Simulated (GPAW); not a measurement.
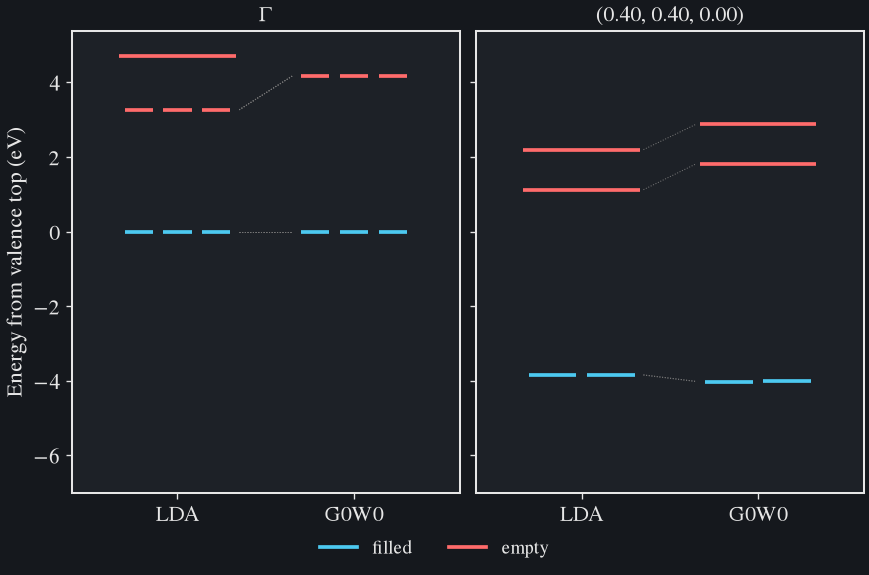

Levels at Γ and (0.40, 0.40, 0.00) in LDA and in G0W0, each set counted from its own valence top.

System: zincblende BAs, space group F-43m, 2 atoms in the cell; cubic a = 4.777 Å. Starting point: LDA, the program's PAW data sets (release 1.2.1) made for this functional, no spin polarisation, no spin-orbit coupling, 5×5×5 k mesh, 600 eV cutoff (GPAW). Many-body step: G0W0 with response ecut 150 eV, frequency full and response bands 113.

Question: By how much does the gap open?

Answer: Over the k points computed, the smallest gap goes from 1.12 eV in LDA to 1.82 eV in G0W0, a change of +0.70 eV (+62 %).

Question: Is the valence band stretched or squeezed?

Answer: Down to 7.2 eV under the top, the filled levels drop by about 0.04 eV more for each eV of depth, so the valence band is stretched by about 4 %.

Question: What are the quasiparticle weights at the band edges?

Answer: Z lies between 0.77 and 0.81 for the top filled and first empty levels.

```
           k point  LDA direct gap (eV)  G0W0 direct gap (eV)
                 Γ                 3.26                  4.17
(0.40, 0.40, 0.00)                 4.97                  5.84
```

The k mesh is coarse (spacing up to 0.46 Å⁻¹), so the values aren't converged. The quasiparticle gap is taken among the few k points that were corrected. On this mesh the treatment of q = 0 moves the result by about a tenth of an eV. The long-wavelength limit can be off by a per cent or two. An odd mesh through Γ misses points on the zone boundary, where band edges often lie. Bands, cutoffs and mesh are finite, so these values aren't at the basis limit.

The GPAW run behind this (2 atoms in its input) needed 4.3 min of wall time on one thread of Arm Neoverse V2. The host was shared with other jobs, which can slow a run.
